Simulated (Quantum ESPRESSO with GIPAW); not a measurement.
# Calculated ¹⁵N NMR of P₃N₅

P₃N₅ (space group C2/c, No. 15). Shieldings were computed by the GIPAW method with PBEsol in Quantum ESPRESSO, after the atoms had been relaxed in the given cell. The axis gives shifts against the most shielded site, N(1), without a reference compound. The spectrum is drawn from the tensors for spinning at 15 kHz in 14.1 T, with lines 1.0 ppm wide; couplings between nuclei are left out.

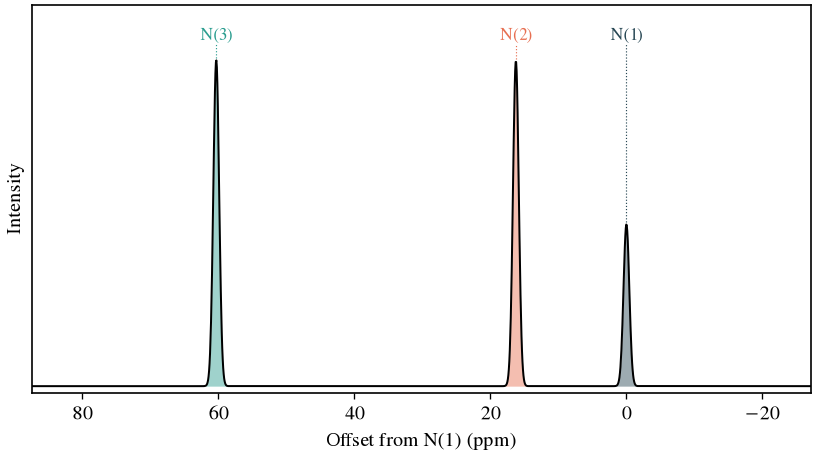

| site | neighbours | atoms in the computed cell | offset (ppm) |
| --- | --- | --- | --- |
| N(3) | three P at 1.67 to 1.71 Å | 4 | 60.3 |
| N(2) | two P at 1.57 Å | 4 | 16.3 |
| N(1) | two P at 1.55 Å | 2 | 0.0 |

The areas stand as 2 : 2 : 1, as the numbers of atoms on the sites do. The scale runs to the left, so the line farthest to the right belongs to the most shielded site, N(1). The structure is taken as given: this run doesn't tell whether it is the form that the compound takes at room conditions.

Measured cost of this study's runs, whether or not they are used above (PBEsol, P3N5, 16 atoms, k-mesh 4×4×3, cutoff 55 Ry), all on 4 MPI ranks of Arm Neoverse V1, shared host:

| program | run | wall time |
| --- | --- | --- |
| Quantum ESPRESSO's pw.x | SCF | 2 min |
| Quantum ESPRESSO's gipaw.x | NMR shieldings | 21 min |

Each time is that of one step. Some steps read the files of earlier runs, which need not all be listed here.

[This study's Quantum ESPRESSO runs used a patched development version (8.0dev).]
